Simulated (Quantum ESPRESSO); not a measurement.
# Carriers in PbSe (Clausthalite)

Wanted: the gap, valleys, effective masses and constant-relaxation-time transport of PbSe (Clausthalite).

Main program and level: Quantum ESPRESSO 7.5; DFT PBE, scalar-relativistic, plane waves, PseudoDojo norm-conserving pseudopotentials, table sr-pbe-0.4.1-standard.

The experiments to compare with:

For PbSe, cubic rock salt (undoped, melt-grown polycrystalline PbSe, 300 K), “Multiple valence bands convergence and strong phonon scattering lead to high thermoelectric performance in p-type PbSe” (2022, pmc:9296461) gives, by infrared diffuse reflectance: band gap (optical gap from Kubelka-Munk analysis) about 0.24 eV [optical gap from Kubelka-Munk diffuse reflectance of a polycrystalline sample …].

Report form: the programs' logs are mostly left out.

## (1) The starting structure

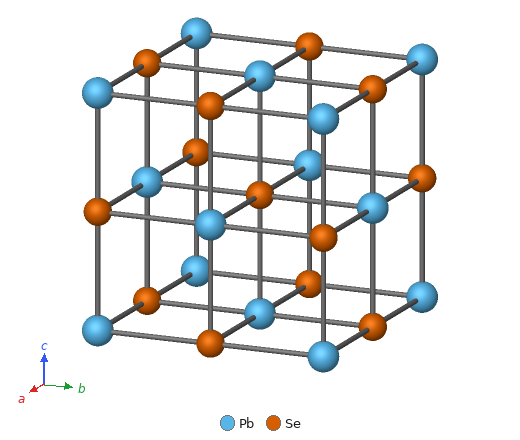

The starting structure, seen slightly off an axis (lead blue, selenium orange). This picture shows the conventional cell, with its axes. Some periodic images of atoms are drawn too.

## (2) A first look on a coarse mesh

A cheap first run: it tells metal from semiconductor and sets the mesh and the occupations of what follows.

File probe.in:

```
&control
   calculation = 'scf'
   prefix = 'x'
   outdir = './tmp'
   pseudo_dir = './pseudo'
   tprnfor = .true.
   tstress = .true.
   verbosity = 'high'
/
&system
   ibrav = 0
   nat = 2
   ntyp = 2
   ecutwfc = 86.0
   occupations = 'smearing'
   smearing = 'gaussian'
   degauss = 0.01
/
&electrons
   conv_thr = 1.0d-07
   mixing_beta = 0.7
   electron_maxstep = 100
/
ATOMIC_SPECIES
 Pb    207.2000  Pb.upf
 Se     78.9710  Se.upf
CELL_PARAMETERS angstrom
     0.000000000    3.060650000    3.060650000
     3.060650000    0.000000000    3.060650000
     3.060650000    3.060650000    0.000000000
ATOMIC_POSITIONS crystal
 Pb     0.000000000   0.000000000   0.000000000
 Se     0.500000000   0.500000000   0.500000000
K_POINTS automatic
 6 6 6 0 0 0
```

The run is started by

```
$ OMP_NUM_THREADS=1 mpirun -n 4 pw.x -nk 4 -in probe.in > probe.out
```

Elapsed: 7.9 s, on 4 MPI ranks of AMD EPYC 7R43, shared host; peak memory 0.08 GiB.

This step gave:

| Quantity | Value |
| --- | --- |
| free energy | -5215.3285 eV |
| energy per atom | -2607.6640 eV |
| volume per atom | 28.67 Å³ |
| pressure | 2.331 GPa |
| gap on the ground-state mesh | 0.2975 eV |

The cell starts compressed (2.3 GPa), and the mesh shows a gap of 0.30 eV.

## (3) Ground state

The self-consistent density of the unstrained cell, on which its band runs build.

scf.in, as its differences from probe.in of step 2:

```diff
@@ -7,3 +7,2 @@
    tstress = .true.
-   verbosity = 'high'
 /
@@ -16,6 +15,6 @@
    smearing = 'gaussian'
-   degauss = 0.01
+   degauss = 0.002
 /
 &electrons
-   conv_thr = 1.0d-07
+   conv_thr = 1.0d-12
    mixing_beta = 0.7
@@ -34,2 +33,2 @@
 K_POINTS automatic
- 6 6 6 0 0 0
+ 10 10 10 0 0 0
```

The run is started by

```
$ OMP_NUM_THREADS=1 mpirun -n 4 pw.x -nk 4 -in scf.in > scf.out
```

Wall time 26 s (4 MPI ranks); peak memory 0.11 GiB.

Numbers from this step:

* free energy: -5215.3246 eV
* energy per atom: -2607.6623 eV
* pressure: 2.426 GPa
* gap on the ground-state mesh: 0.2959 eV

The run ends at a pressure of 2.43 GPa.

## (4) Band mesh and path

Transport needs the bands over the whole zone. They are solved at fixed density on 18×18×18 points, with empty bands.

nscf.in, as its differences from scf.in of step 3:

```diff
@@ -1,3 +1,4 @@
 &control
-   calculation = 'scf'
+  verbosity = 'high'
+   calculation = 'nscf'
    prefix = 'x'
@@ -5,6 +6,5 @@
    pseudo_dir = './pseudo'
-   tprnfor = .true.
-   tstress = .true.
 /
 &system
+  nbnd = 23
    ibrav = 0
@@ -18,2 +18,4 @@
 &electrons
+  diago_full_acc = .true.
+  diago_thr_init = 1.0d-9
    conv_thr = 1.0d-12
@@ -33,2 +35,2 @@
 K_POINTS automatic
- 10 10 10 0 0 0
+ 18 18 18 0 0 0
```

The run is started by

```
$ OMP_NUM_THREADS=1 mpirun -n 4 pw.x -nk 4 -in nscf.in > nscf.out
```

Elapsed: 48 s, on 4 MPI ranks; peak memory 0.08 GiB.

Numbers from this step:

| Quantity | Value |
| --- | --- |
| gap on the band mesh | 0.2959 eV |

## (5) Search between mesh points

An extremum need not lie on a mesh point. Small steps around each candidate give slope and curvature, and a Newton step moves towards the true extremum.

File bands.in:

```
&control
  verbosity = 'high'
   calculation = 'bands'
   prefix = 'x'
   outdir = './tmp'
   pseudo_dir = './pseudo'
/
&system
  nbnd = 23
   ibrav = 0
   nat = 2
   ntyp = 2
   ecutwfc = 86.0
   occupations = 'smearing'
   smearing = 'gaussian'
   degauss = 0.002
/
&electrons
  diago_full_acc = .true.
  diago_thr_init = 1.0d-9
   conv_thr = 1.0d-12
   mixing_beta = 0.7
   electron_maxstep = 100
/
ATOMIC_SPECIES
 Pb    207.2000  Pb.upf
 Se     78.9710  Se.upf
CELL_PARAMETERS angstrom
     0.000000000    3.060650000    3.060650000
     3.060650000    0.000000000    3.060650000
     3.060650000    3.060650000    0.000000000
ATOMIC_POSITIONS crystal
 Pb     0.000000000   0.000000000   0.000000000
 Se     0.500000000   0.500000000   0.500000000
K_POINTS crystal
 19
   0.000000000  0.166666667 -0.222222222 1
   0.000000000  0.190722928 -0.198165961 1
   0.024056261  0.166666667 -0.198165961 1
   0.024056261  0.190722928 -0.222222222 1
   0.017010345  0.183677012 -0.188201531 1
  -0.017010345  0.183677012 -0.222222222 1
   0.017010345  0.200687358 -0.205211877 1
  -0.017010345  0.166666667 -0.205211877 1
   0.034020691  0.183677012 -0.205211877 1
   0.000000000  0.149656321 -0.205211877 1
   0.000000000  0.142610405 -0.246278483 1
  -0.024056261  0.166666667 -0.246278483 1
  -0.024056261  0.142610405 -0.222222222 1
  -0.017010345  0.149656321 -0.256242913 1
   0.017010345  0.149656321 -0.222222222 1
  -0.017010345  0.132645976 -0.239232568 1
   0.017010345  0.166666667 -0.239232568 1
  -0.034020691  0.149656321 -0.239232568 1
   0.000000000  0.183677012 -0.239232568 1
```

The run is started by

```
$ OMP_NUM_THREADS=1 mpirun -n 4 pw.x -nk 4 -in bands.in > bands.out
```

Run time: 6 s. Hardware: 4 MPI ranks; peak memory 0.08 GiB.

## (6) Locating the extrema

File bands.in:

```
&control
  verbosity = 'high'
   calculation = 'bands'
   prefix = 'x'
   outdir = './tmp'
   pseudo_dir = './pseudo'
/
&system
  nbnd = 23
   ibrav = 0
   nat = 2
   ntyp = 2
   ecutwfc = 86.0
   occupations = 'smearing'
   smearing = 'gaussian'
   degauss = 0.002
/
&electrons
  diago_full_acc = .true.
  diago_thr_init = 1.0d-9
   conv_thr = 1.0d-12
   mixing_beta = 0.7
   electron_maxstep = 100
/
ATOMIC_SPECIES
 Pb    207.2000  Pb.upf
 Se     78.9710  Se.upf
CELL_PARAMETERS angstrom
     0.000000000    3.060650000    3.060650000
     3.060650000    0.000000000    3.060650000
     3.060650000    3.060650000    0.000000000
ATOMIC_POSITIONS crystal
 Pb     0.000000000   0.000000000   0.000000000
 Se     0.500000000   0.500000000   0.500000000
K_POINTS crystal
 19
   0.000000000  0.170389828 -0.234202076 1
   0.000000000  0.178408582 -0.226183322 1
   0.008018754  0.170389828 -0.226183322 1
   0.008018754  0.178408582 -0.234202076 1
   0.005670115  0.176059944 -0.222861845 1
  -0.005670115  0.176059944 -0.234202076 1
   0.005670115  0.181730059 -0.228531961 1
  -0.005670115  0.170389828 -0.228531961 1
   0.011340230  0.176059944 -0.228531961 1
   0.000000000  0.164719713 -0.228531961 1
   0.000000000  0.162371075 -0.242220829 1
  -0.008018754  0.170389828 -0.242220829 1
  -0.008018754  0.162371075 -0.234202076 1
  -0.005670115  0.164719713 -0.245542306 1
   0.005670115  0.164719713 -0.234202076 1
  -0.005670115  0.159049598 -0.239872191 1
   0.005670115  0.170389828 -0.239872191 1
  -0.011340230  0.164719713 -0.239872191 1
   0.000000000  0.176059944 -0.239872191 1
```

It took 5.9 s on 4 MPI ranks; peak memory 0.08 GiB.

## (7) Effective masses

Central differences along 13 directions give the curvature at each extremum. Two step lengths are used, which the caption names.

File bands.in:

```
&control
  verbosity = 'high'
   calculation = 'bands'
   prefix = 'x'
   outdir = './tmp'
   pseudo_dir = './pseudo'
/
&system
  nbnd = 23
   ibrav = 0
   nat = 2
   ntyp = 2
   ecutwfc = 86.0
   occupations = 'smearing'
   smearing = 'gaussian'
   degauss = 0.002
/
&electrons
  diago_full_acc = .true.
  diago_thr_init = 1.0d-9
   conv_thr = 1.0d-12
   mixing_beta = 0.7
   electron_maxstep = 100
/
ATOMIC_SPECIES
 Pb    207.2000  Pb.upf
 Se     78.9710  Se.upf
CELL_PARAMETERS angstrom
     0.000000000    3.060650000    3.060650000
     3.060650000    0.000000000    3.060650000
     3.060650000    3.060650000    0.000000000
ATOMIC_POSITIONS crystal
 Pb     0.000000000   0.000000000   0.000000000
 Se     0.500000000   0.500000000   0.500000000
K_POINTS crystal
 159
   0.000000000  0.000000000 -0.500000000 1
   0.000000000  0.019484703 -0.480515297 1
   0.019484703  0.000000000 -0.480515297 1
   0.019484703  0.019484703 -0.500000000 1
   0.013777766  0.013777766 -0.472444469 1
  -0.013777766  0.013777766 -0.500000000 1
   0.013777766  0.027555531 -0.486222234 1
  -0.013777766  0.000000000 -0.486222234 1
      [... 151 more points cut here ...]
```

Elapsed: 38 s, on 4 MPI ranks; peak memory 0.08 GiB; 2.5 min of CPU time.

Numbers from this step:

- gap: 0.2959 eV
- least direct gap at the extrema: 0.2959 eV

Principal masses from central differences at 0.008 and 0.03 1/Å; none where several bands meet, where no mass tensor could be fitted or where the gap at the point is too small for a parabola; 0.04 and 0.08 1/Å away from Γ, extrapolated to zero step, since the plane-wave count jumps with k; further search points (duplicates, points on the flank of a listed extremum, points without a mass tensor) are left out. Band extrema:

```
      band  point  k1  k2   k3  valleys in the zone  degeneracy  E - E_VBM (eV)  direct gap there (eV)  m1 (m_e)  m2 (m_e)  m3 (m_e)  DOS mass of one valley (m_e)  conductivity mass (m_e)  non-parabolicity (1/eV)
conduction      L   0   0  0.5                    4           1          0.2959                 0.2959     0.116     0.122     0.122                          0.12                     0.12                      1.3
   valence      L   0   0  0.5                    4           1               0                 0.2959       0.1       0.1     0.134                         0.111                     0.11                      1.4
```

Cartesian directions of the cell. Directional masses, by row:

```
      band  point  branch from the edge  offset from the edge (eV)  m along 100 (m_e)  m along 010 (m_e)  m along 001 (m_e)  m along 110 (m_e)  m along 101 (m_e)  m along 011 (m_e)  m along 111 (m_e)
conduction      L                     1                          0              0.125              0.125              0.125              0.118              0.121              0.121               0.12
   valence      L                     1                          0              0.113              0.113              0.113               0.12             0.0994             0.0994              0.102
```

The band alignment (eV, zero at the valence-band maximum):

```
                 energy (eV)
   conduction L         0.30
      valence L         0.00
valence general        -0.39
```

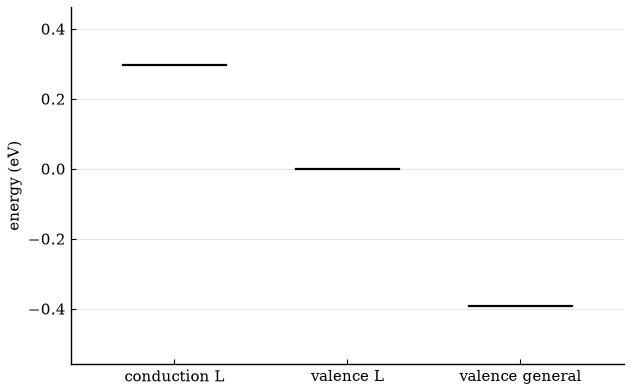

Band alignment.

The refined gap is 0.296 eV, within a few meV of the value on the ground-state mesh. Spin–orbit coupling is left out, and with these heavy atoms it can move the edges and change the masses.

(Continued in part 2 of 2.)

[Launcher and loader lines and one remark on files are left out of these logs.]

[Logs are printed without paths, hosts, clocks, repeated set-up lines and the standing remarks that a program may print on its own settings, such as how far it seeks lower states.]

[Hosts, paths, dates, database ids (printed as entryN), source tags and the programs' standing remarks are cut or masked in the printed files.]
